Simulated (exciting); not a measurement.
BaF2, space group P6_3/mmc, F K edge of atom 3, with 3 Ba at 2.57 Å and 2 Ba at 3.11 Å (distorted trigonal bipyramidal, site symmetry -6m2); the tensor is averaged over the atoms equivalent by symmetry. Method: exciting, all-electron LAPW+lo, LDA, exchange and screened direct term (singlet BSE), 3×3×2 shifted k points, 61 conduction bands, |G+q| up to 3 bohr⁻¹, full RPA screening with nempty = 92, Lorentzian half width 0.45 eV.

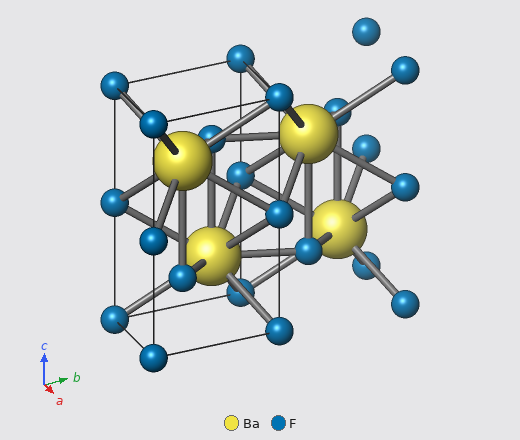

The structure (barium yellow, fluorine blue). Bonds to atoms that aren't drawn are left out. 1×2×1 cells are drawn. Some periodic images of atoms are drawn too.

```xyz
6
Lattice="4.4554 0.0000 0.0000 -2.2277 3.8585 0.0000 0.0000 0.0000 6.2167" Properties=species:S:1:pos:R:3 pbc="T T T"
Ba    2.2277    1.2862    4.6625
Ba    0.0000    2.5723    1.5542
F     0.0000    2.5723    4.6625
F     2.2277    1.2862    1.5542
F     0.0000    0.0000    0.0000
F     0.0000    0.0000    3.1083
```

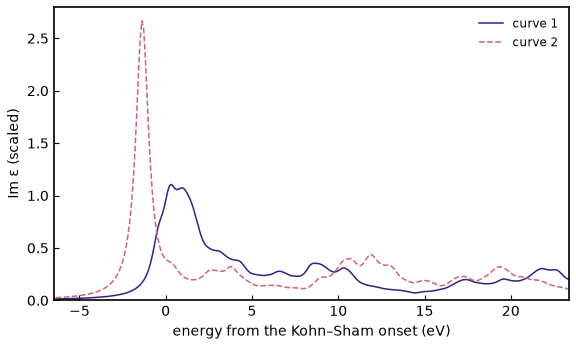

Energy from the Kohn–Sham onset, core level to the lowest empty state found on the meshes used; scaled to the maximum of the polarisation mean.

Q: The curves are the diagonal elements of Im ε for ε ∥ c and ⊥ c. Which is which?

Curve 1: ε ⊥ c, maxima 0.3 eV (1.11), 0.9 eV (1.07) and 8.6 eV (0.35); 5 lower ones aren't listed. Curve 2: ε ∥ c, maxima -1.4 eV (2.67), 3.8 eV (0.32) and 11.8 eV (0.44); 1 lower ones aren't listed. A K edge probes the empty p states along ε, which follow the bonds' lengths and directions.

Run times and hardware (exciting, LDA, LAPW, BaF2, 6 atoms), all on 4 MPI ranks of Intel Xeon at 2.70GHz, shared host:

| run | k-mesh | empty bands | wall time |
| --- | --- | --- | --- |
| SCF | 4×4×2 | – | 92 s |
| core-level BSE, from stored matrix elements | 3×3×2 | 61 | 12 min |

Each time is that of one step. Some steps read the files of earlier runs, which need not all be listed here.

[Banner, clock and machine lines of the logs are left out without a mark of their own.]

[Logs are printed without paths, hosts, clocks, repeated set-up lines and the standing remarks that a program may print on its own settings, such as how far it seeks lower states.]

[Hosts, paths, dates, database ids (printed as entryN), source tags and the programs' standing remarks are cut or masked in the printed files.]
